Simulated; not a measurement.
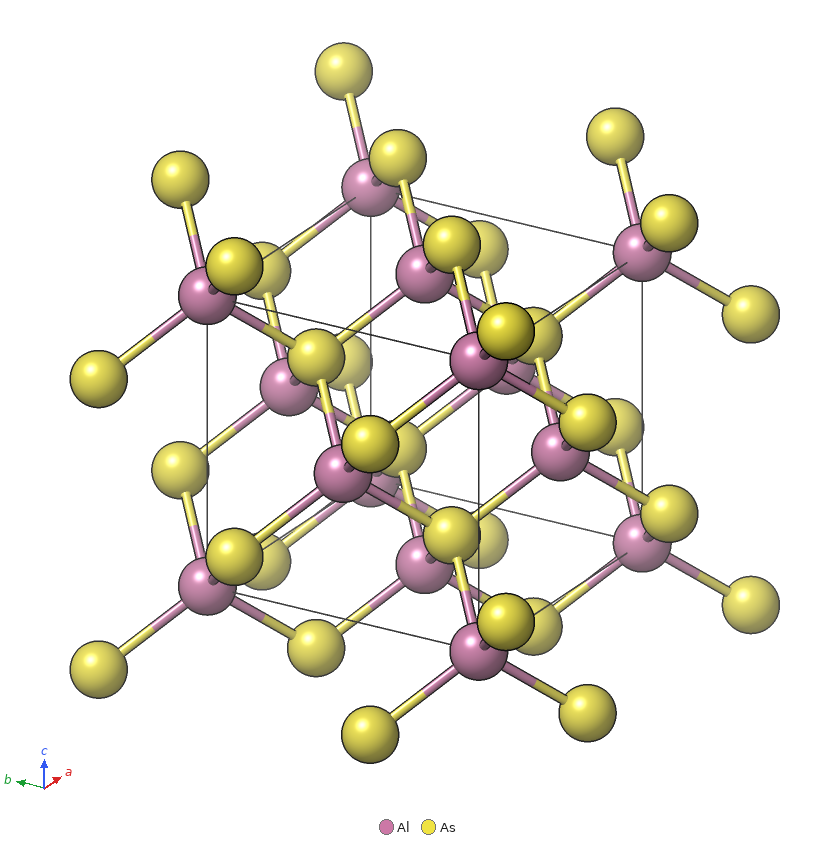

View from a general direction, drawn as a ball-and-stick model. One conventional unit cell is outlined, and atoms on its boundary appear in each equivalent place. A few atoms beyond the faces are included.

AlAs, space group F-43m (No. 216), a = 5.73 Å, b = 5.73 Å, c = 5.73 Å, α = 90.00°, β = 90.00°, γ = 90.00°.

The calculation used DFT PBE, scalar-relativistic, plane waves, PAW, with plane waves up to 420 eV, k-points about 0.16 Å⁻¹ apart, Gaussian smearing of 0.05 eV, no spin polarisation.

### Predict the gap.

A semiconductor at this level, with a gap of 1.50 eV on the k-mesh (the true edges may lie between mesh points, so the gap can be somewhat smaller).

### State the hydrostatic pressure.

The computed pressure is 0.0 GPa, close to zero.

The cell started as a structure as deposited in the Crystallography Open Database. Earlier steps of the study may have refined or changed the cell and positions. It went into a calculation with the program.

A run of the PBE single point behind this (6 atoms in its input) took 15 s of wall time on 2 threads of Arm Neoverse V1, with a peak memory of 0.5 GiB. The host was shared with other jobs. The program was a development build.
